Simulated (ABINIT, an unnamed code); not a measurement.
# CaS (Oldhamite): third-order response, part 2 of 3

Aim: Raman and infrared lines of CaS (Oldhamite).

ABINIT 10.8.3; DFT LDA, scalar-relativistic, plane waves, PseudoDojo norm-conserving pseudopotentials.

So far. Step 5 (Zone-centre response): The acoustic modes at Γ come out as far as 1.3 cm⁻¹ from zero, where they should vanish, a small numerical error; the Born charges miss their sum rule by 3.7e-4 e, which is good. The relaxed cell has a = 5.562 Å (conventional setting).

The database entry behind the starting cell differs from later determinations by our own check (0.1 to 0.3 % short, probably kX units), so it need not match the best structure at ambient conditions.

## 6. Modes with the sum rule

anaddb reads the merged derivatives, imposes the acoustic sum rule and charge neutrality, and adds the LO-TO term along chosen directions.

Input file anaddb.abi:

```
ddb_filepath "gamma_DDB"
output_file "anaddb.abo"
outdata_prefix "anaddb"
asr 1
chneut 1
enunit 2
eivec 1
nph1l 1
qph1l 0.0 0.0 0.0 1.0
dieflag 1
nph2l 3
qph2l 
    1.0 0.0 0.0 0.0
    0.0 0.0 1.0 0.0
    1.0 1.0 1.0 0.0
nlflag 1
ramansr 1
alphon 1
prtmbm 1
```

Input file mrgddb.in:

```
gamma_DDB
merged
3
dfpt_gammao_DS2_DDB
dfpt_gammao_DS3_DDB
gso_DDB
```

On the command line:

```console
$ mrgddb < mrgddb.in > mrgddb.log
$ OMP_NUM_THREADS=1 anaddb anaddb.abi > anaddb.log
```

anaddb.abo, the main output file:

```text
[banners, grids, parts of the stress and lines that vanish by symmetry left out]
-outvars_anaddb: echo values of input variables ----------------------

 Flags :
[...]
Dielectric Tensor and Effective Charges
[...]
Effective charge tensors after
[...]
1          1       -0.000000000       -0.000000000       -0.000000000
[...]
1          2       -0.000000000       -0.000000000       -0.000000000
[...]
1          3       -0.000000000       -0.000000000       -0.000000000
[...]
2          1       -0.000000000       -0.000000000       -0.000000000
[...]
2          2       -0.000000000       -0.000000000       -0.000000000
[...]
2          3       -0.000000000       -0.000000000       -0.000000000
[...]
Phonon wavevector (reduced coordinates) :  0.00000  0.00000  0.00000
 Phonon energies in Hartree :
[...]
Phonon energies in meV     :
-  0.000000E+00  0.000000E+00  0.000000E+00  3.008878E+01  3.008878E+01
-  3.008878E+01
 Phonon frequencies in cm-1    :
-  0.000000E+00  0.000000E+00  0.000000E+00  2.426824E+02  2.426824E+02
-  2.426824E+02
 Phonon frequencies in Thz     :
-  0.000000E+00  0.000000E+00  0.000000E+00  7.275435E+00  7.275435E+00
-  7.275435E+00
 Phonon energies in Kelvin  :
-  0.000000E+00  0.000000E+00  0.000000E+00  3.491658E+02  3.491658E+02
-  3.491658E+02
[...]
-  1  0.00000000E+00  0.00000000E+00  2.75752759E-03
-     0.00000000E+00  0.00000000E+00  0.00000000E+00
-  2  0.00000000E+00  0.00000000E+00  2.75752721E-03
-     0.00000000E+00  0.00000000E+00  0.00000000E+00
[...]
-  1  0.00000000E+00 -2.75752759E-03  0.00000000E+00
-     0.00000000E+00  0.00000000E+00  0.00000000E+00
-  2  0.00000000E+00 -2.75752721E-03  0.00000000E+00
-     0.00000000E+00  0.00000000E+00  0.00000000E+00
[...]
-  1  2.75752759E-03  0.00000000E+00  0.00000000E+00
-     0.00000000E+00  0.00000000E+00  0.00000000E+00
-  2  2.75752721E-03  0.00000000E+00  0.00000000E+00
-     0.00000000E+00  0.00000000E+00  0.00000000E+00
[...]
-  1  1.18820095E-07  4.39427236E-07  2.46654574E-03
-     0.00000000E+00  0.00000000E+00  0.00000000E+00
-  2 -1.48508464E-07 -5.49222453E-07 -3.08283645E-03
-     0.00000000E+00  0.00000000E+00  0.00000000E+00
[...]
-  1  3.26876973E-07  2.46654572E-03 -4.39442979E-07
-     0.00000000E+00  0.00000000E+00  0.00000000E+00
-  2 -4.08550399E-07 -3.08283643E-03  5.49242129E-07
-     0.00000000E+00  0.00000000E+00  0.00000000E+00
[...]
-  1  2.46654576E-03 -3.26898137E-07 -1.18761857E-07
-     0.00000000E+00  0.00000000E+00  0.00000000E+00
-  2 -3.08283647E-03  4.08576851E-07  1.48435675E-07
-     0.00000000E+00  0.00000000E+00  0.00000000E+00
[...]
-     1         -0.000000     0.000000     0.000000     0.000000
-     2         -0.000000    -0.000000    -0.000000     0.000000
-     3          0.000000    -0.000000    -0.000000     0.000000
-     4         -0.000000     0.000000     3.308763     3.308763
-     5         -0.000000     3.308763    -0.000000     3.308763
-     6          3.308763    -0.000000     0.000000     3.308763
[...]
-   1     Real    0.0000E+00  0.0000E+00  0.0000E+00  0.0000E+00  0.0000E+00  0.0000E+00  0.0000E+00
[...]
-   2     Real    0.0000E+00  0.0000E+00  0.0000E+00  0.0000E+00  0.0000E+00  0.0000E+00  0.0000E+00
[...]
-   3     Real    0.0000E+00  0.0000E+00  0.0000E+00  0.0000E+00  0.0000E+00  0.0000E+00  0.0000E+00
[...]
-   4     Real    0.0000E+00  0.0000E+00  1.7065E-04  0.0000E+00  0.0000E+00  0.0000E+00  1.7065E-04
[...]
-   5     Real    0.0000E+00  1.7065E-04  0.0000E+00  0.0000E+00  0.0000E+00  0.0000E+00  1.7065E-04
[...]
-   6     Real    1.7065E-04  0.0000E+00  0.0000E+00  0.0000E+00  0.0000E+00  0.0000E+00  1.7065E-04
[...]
-         0.000000000       0.000000000       0.000000000
-         0.000000000       0.000000000       0.000000000
[...]
Phonon at Gamma, with non-analyticity in the
[...]
Phonon energies in Hartree :
[...]
Phonon energies in meV     :
-  0.000000E+00  0.000000E+00  0.000000E+00  3.008878E+01  3.008878E+01
-  4.379783E+01
 Phonon frequencies in cm-1    :
-  0.000000E+00  0.000000E+00  0.000000E+00  2.426824E+02  2.426824E+02
-  3.532533E+02
 Phonon frequencies in Thz     :
-  0.000000E+00  0.000000E+00  0.000000E+00  7.275435E+00  7.275435E+00
-  1.059027E+01
 Phonon energies in Kelvin  :
-  0.000000E+00  0.000000E+00  0.000000E+00  3.491658E+02  3.491658E+02
-  5.082527E+02
[...]
-  1  0.00000000E+00  0.00000000E+00  2.75752759E-03
[...]
-  2  0.00000000E+00  0.00000000E+00  2.75752721E-03
[...]
Phonon at Gamma, with non-analyticity in the
[...]
Phonon energies in Hartree :
[...]
Phonon energies in meV     :
-  0.000000E+00  0.000000E+00  0.000000E+00  3.008878E+01  3.008878E+01
-  4.379783E+01
 Phonon frequencies in cm-1    :
-  0.000000E+00  0.000000E+00  0.000000E+00  2.426824E+02  2.426824E+02
-  3.532533E+02
 Phonon frequencies in Thz     :
-  0.000000E+00  0.000000E+00  0.000000E+00  7.275435E+00  7.275435E+00
-  1.059027E+01
 Phonon energies in Kelvin  :
-  0.000000E+00  0.000000E+00  0.000000E+00  3.491658E+02  3.491658E+02
-  5.082527E+02
[...]
Phonon at Gamma, with non-analyticity in the
[...]
Phonon energies in Hartree :
[...]
Phonon energies in meV     :
-  0.000000E+00  0.000000E+00  0.000000E+00  3.008878E+01  3.008878E+01
-  4.379783E+01
 Phonon frequencies in cm-1    :
-  0.000000E+00  0.000000E+00  0.000000E+00  2.426824E+02  2.426824E+02
-  3.532533E+02
 Phonon frequencies in Thz     :
-  0.000000E+00  0.000000E+00  0.000000E+00  7.275435E+00  7.275435E+00
-  1.059027E+01
 Phonon energies in Kelvin  :
-  0.000000E+00  0.000000E+00  0.000000E+00  3.491658E+02  3.491658E+02
-  5.082527E+02
[...]
-  1  4.73413005E-07 -2.75752721E-03 -1.30186107E-06
[...]
-  2  4.73346947E-07 -2.75752690E-03 -1.30192689E-06
[...]
-  1  2.75752750E-03  4.73183513E-07  3.61902287E-07
[...]
-  2  2.75752719E-03  4.73249442E-07  3.61968231E-07
[...]
-  1  3.29081614E-04  1.55612854E-03 -1.88521016E-03
[...]
-  2 -4.11305892E-04 -1.94494256E-03  2.35624846E-03
[...]
-  1  1.98685783E-03 -1.27842195E-03 -7.08435875E-04
[...]
-  2 -2.48329379E-03  1.59784825E-03  8.85445546E-04
[...]
-         0.000000000       0.000000000       0.000000000
-         0.000000000       0.000000000       0.000000000
[...]
-         0.000000000       0.000000000       0.000000000
-         0.000000000       0.000000000       0.000000000
-         0.000000000       0.000000000       0.000000000
[...]
-         0.000000000       0.000000000       0.000000000
-         0.000000000       0.000000000       0.000000000
-         0.000000000       0.000000000       0.000000000
[...]
Direction                     Dielectric constant
[...]
0.00000   0.00000   1.00000     11.44177760
   1.00000   1.00000   1.00000     11.44177760
-
```

Hardware: 1 thread of Intel Xeon at 2.70GHz, shared host.

Read from the output:

* mean static dielectric constant: 11.44
* highest mode moved by the LO-TO term: 353.2 cm⁻¹

No LO-TO term; unit eigenvectors of the mass-weighted matrix, from anaddb's displacements. The modes at Γ (shares of kinetic energy by element, %):

| mode | frequency (cm⁻¹) | symmetry | Ca % | S % |
| --- | --- | --- | --- | --- |
| 1 | 0.0 | acoustic | 56 | 44 |
| 2 | 0.0 | acoustic | 56 | 44 |
| 3 | 0.0 | acoustic | 56 | 44 |
| 4 | 242.7 | T1u | 44 | 56 |
| 5 | 242.7 | T1u | 44 | 56 |
| 6 | 242.7 | T1u | 44 | 56 |

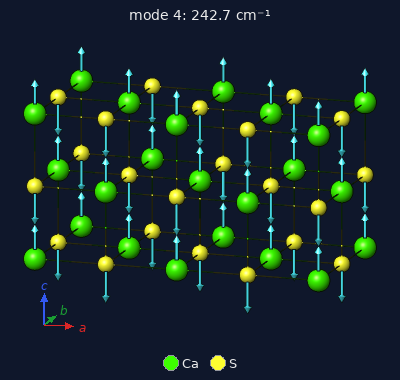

Displacement patterns of mode 4 at Γ; arrows are exaggerated. 2×1×1 conventional cells are drawn. Some periodic images of atoms are drawn too.

Trace of the oscillator strength, degenerate modes summed. Lines of the infrared spectrum (strongest = 100):

| position (cm⁻¹) | lines merged | IR intensity, relative |
| --- | --- | --- |
| 243 | 3 | 100 |

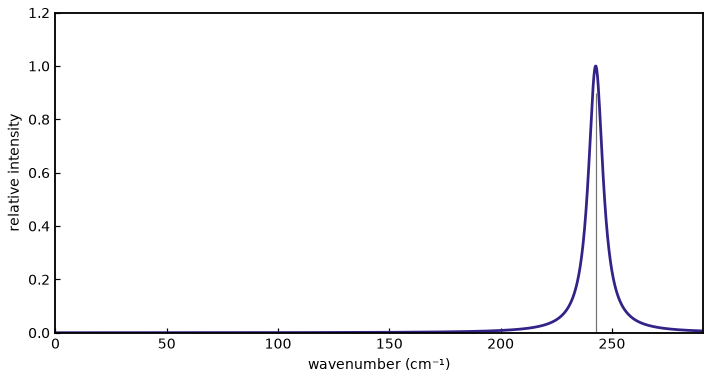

The infrared spectrum, broadened with Lorentzians of width 8 cm⁻¹; bars mark the lines.

Static dielectric tensor (ions relaxed, fixed cell):

```
11.44  0.00  0.00
 0.00 11.44  0.00
 0.00  0.00 11.44
```

The rule moves no optical mode by more than 0.1 cm⁻¹.

## 7. Sum rules set otherwise (asr 0)

Without the rule the raw error of the acoustic modes shows.

anaddb.abi, as its differences from that of step 6:

```diff
@@ -3,4 +3,4 @@
 outdata_prefix "anaddb"
-asr 1
-chneut 1
+asr 0
+chneut 0
 enunit 2
```

mrgddb.in is that of step 6.

anaddb.abo, the main output file:

```text
[banners, grids, parts of the stress and lines that vanish by symmetry left out]
-outvars_anaddb: echo values of input variables ----------------------

 Flags :
[...]
Dielectric Tensor and Effective Charges
[...]
Effective charge tensors after
[...]
1          1       -0.000000000       -0.000000000       -0.000000000
[...]
1          2       -0.000000000       -0.000000000       -0.000000000
[...]
1          3       -0.000000000       -0.000000000       -0.000000000
[...]
2          1       -0.000000000       -0.000000000       -0.000000000
[...]
2          2       -0.000000000       -0.000000000       -0.000000000
[...]
2          3       -0.000000000       -0.000000000       -0.000000000
[...]
Phonon wavevector (reduced coordinates) :  0.00000  0.00000  0.00000
 Phonon energies in Hartree :
[...]
Phonon energies in meV     :
-  1.636514E-01  1.636514E-01  1.636514E-01  3.008914E+01  3.008914E+01
-  3.008914E+01
 Phonon frequencies in cm-1    :
-  1.319938E+00  1.319938E+00  1.319938E+00  2.426853E+02  2.426853E+02
-  2.426853E+02
 Phonon frequencies in Thz     :
-  3.957073E-02  3.957073E-02  3.957074E-02  7.275523E+00  7.275523E+00
-  7.275523E+00
 Phonon energies in Kelvin  :
-  1.899096E+00  1.899096E+00  1.899096E+00  3.491700E+02  3.491700E+02
-  3.491700E+02
[...]
-  1  0.00000000E+00  3.34259610E-07 -2.75746612E-03
-     0.00000000E+00  0.00000000E+00  0.00000000E+00
-  2  0.00000000E+00  3.34276324E-07 -2.75760399E-03
-     0.00000000E+00  0.00000000E+00  0.00000000E+00
[...]
-  1  0.00000000E+00 -2.75746612E-03 -3.34256041E-07
-     0.00000000E+00  0.00000000E+00  0.00000000E+00
-  2  0.00000000E+00 -2.75760399E-03 -3.34272754E-07
-     0.00000000E+00  0.00000000E+00  0.00000000E+00
[...]
-  1  2.75746614E-03  0.00000000E+00  0.00000000E+00
-     0.00000000E+00  0.00000000E+00  0.00000000E+00
-  2  2.75760401E-03  0.00000000E+00  0.00000000E+00
-     0.00000000E+00  0.00000000E+00  0.00000000E+00
[...]
-  1  0.00000000E+00  2.87226682E-07  2.46661446E-03
-     0.00000000E+00  0.00000000E+00  0.00000000E+00
-  2  0.00000000E+00 -3.58975095E-07 -3.08276778E-03
-     0.00000000E+00  0.00000000E+00  0.00000000E+00
[...]
-  1  1.38353635E-07  2.46661446E-03 -2.87228932E-07
-     0.00000000E+00  0.00000000E+00  0.00000000E+00
-  2 -1.72913982E-07 -3.08276778E-03  3.58977907E-07
-     0.00000000E+00  0.00000000E+00  0.00000000E+00
[...]
-  1  2.46661447E-03 -1.38358306E-07  0.00000000E+00
-     0.00000000E+00  0.00000000E+00  0.00000000E+00
-  2 -3.08276780E-03  1.72919820E-07  0.00000000E+00
-     0.00000000E+00  0.00000000E+00  0.00000000E+00
[...]
-     1          0.000000     0.000000    -0.000176     0.000176
-     2          0.000000    -0.000176     0.000000     0.000176
-     3          0.000176    -0.000000     0.000000     0.000176
-     4         -0.000000    -0.000000     3.308743     3.308743
-     5          0.000000     3.308743    -0.000000     3.308743
-     6          3.308743     0.000000    -0.000000     3.308743
[...]
-   1     Real    0.0000E+00  0.0000E+00  4.7044E-13  0.0000E+00  0.0000E+00  0.0000E+00  4.7044E-13
[...]
-   2     Real    0.0000E+00  4.7044E-13  0.0000E+00  0.0000E+00  0.0000E+00  0.0000E+00  4.7044E-13
[...]
-   3     Real    4.7044E-13  0.0000E+00  0.0000E+00  0.0000E+00  0.0000E+00  0.0000E+00  4.7044E-13
[...]
-   4     Real    0.0000E+00  0.0000E+00  1.7065E-04  0.0000E+00  0.0000E+00  0.0000E+00  1.7065E-04
[...]
-   5     Real    0.0000E+00  1.7065E-04  0.0000E+00  0.0000E+00  0.0000E+00  0.0000E+00  1.7065E-04
[...]
-   6     Real    1.7065E-04  0.0000E+00  0.0000E+00  0.0000E+00  0.0000E+00  0.0000E+00  1.7065E-04
[...]
-         0.000000000       0.000000000       0.000000000
-         0.000000000       0.000000000       0.000000000
[...]
Phonon at Gamma, with non-analyticity in the
[...]
Phonon energies in Hartree :
[...]
Phonon energies in meV     :
-  1.636514E-01  1.636514E-01  1.636554E-01  3.008914E+01  3.008914E+01
-  4.379788E+01
 Phonon frequencies in cm-1    :
-  1.319938E+00  1.319938E+00  1.319970E+00  2.426853E+02  2.426853E+02
-  3.532537E+02
 Phonon frequencies in Thz     :
-  3.957073E-02  3.957073E-02  3.957171E-02  7.275523E+00  7.275523E+00
-  1.059028E+01
 Phonon energies in Kelvin  :
-  1.899096E+00  1.899096E+00  1.899143E+00  3.491700E+02  3.491700E+02
-  5.082533E+02
[...]
-  1  0.00000000E+00  3.34451678E-07 -2.75746612E-03
[...]
-  2  0.00000000E+00  3.34468401E-07 -2.75760400E-03
[...]
Phonon at Gamma, with non-analyticity in the
[...]
Phonon energies in Hartree :
[...]
Phonon energies in meV     :
-  1.636514E-01  1.636514E-01  1.636554E-01  3.008914E+01  3.008914E+01
-  4.379788E+01
 Phonon frequencies in cm-1    :
-  1.319938E+00  1.319938E+00  1.319970E+00  2.426853E+02  2.426853E+02
-  3.532537E+02
 Phonon frequencies in Thz     :
-  3.957073E-02  3.957074E-02  3.957171E-02  7.275523E+00  7.275523E+00
-  1.059028E+01
 Phonon energies in Kelvin  :
-  1.899096E+00  1.899096E+00  1.899142E+00  3.491700E+02  3.491700E+02
-  5.082533E+02
[...]
Phonon at Gamma, with non-analyticity in the
[...]
Phonon energies in Hartree :
[...]
Phonon energies in meV     :
-  1.636514E-01  1.636514E-01  1.636554E-01  3.008914E+01  3.008914E+01
-  4.379788E+01
 Phonon frequencies in cm-1    :
-  1.319938E+00  1.319938E+00  1.319970E+00  2.426853E+02  2.426853E+02
-  3.532537E+02
 Phonon frequencies in Thz     :
-  3.957073E-02  3.957074E-02  3.957171E-02  7.275523E+00  7.275523E+00
-  1.059028E+01
 Phonon energies in Kelvin  :
-  1.899096E+00  1.899096E+00  1.899142E+00  3.491700E+02  3.491700E+02
-  5.082533E+02
[...]
-  1  2.23219769E-03 -1.35676202E-03 -8.83238245E-04
[...]
-  2  2.23230916E-03 -1.35683000E-03 -8.83282553E-04
[...]
-  1  1.59580287E-03  1.59088755E-03  1.58925529E-03
[...]
-  2  1.59597149E-03  1.59105593E-03  1.58942359E-03
[...]
-  1  3.29358584E-04  1.55599955E-03 -1.88535814E-03
[...]
-  2 -4.11631427E-04 -1.94468384E-03  2.35631527E-03
[...]
-  1  1.98686879E-03 -1.27866729E-03 -7.08201494E-04
[...]
-  2 -2.48318300E-03  1.59807477E-03  8.85108225E-04
[...]
-         0.000000000       0.000000000       0.000000000
-         0.000000000       0.000000000       0.000000000
[...]
-         0.000000000       0.000000000       0.000000000
-         0.000000000       0.000000000       0.000000000
-         0.000000000       0.000000000       0.000000000
[...]
-         0.000000000       0.000000000       0.000000000
-         0.000000000       0.000000000       0.000000000
-         0.000000000       0.000000000       0.000000000
[...]
Direction                     Dielectric constant
[...]
0.00000   0.00000   1.00000     11.44152810
   1.00000   1.00000   1.00000     11.44152810
-
```

Hardware: 1 thread.

Zone-centre frequencies as printed; negative means imaginary. Modes:

| mode | frequency (cm⁻¹) |
| --- | --- |
| 1 | 1.32 |
| 2 | 1.32 |
| 3 | 1.32 |
| 4 | 242.7 |
| 5 | 242.7 |
| 6 | 242.7 |

[end of part 2 of 3]

[Host names and launcher messages were left out of these logs when they were recorded.]

[Logs are printed without paths, hosts, clocks, repeated set-up lines and the standing remarks that a program may print on its own settings, such as how far it seeks lower states.]

[Hosts, paths, dates, database ids (printed as entryN), source tags and the programs' standing remarks are cut or masked in the printed files.]
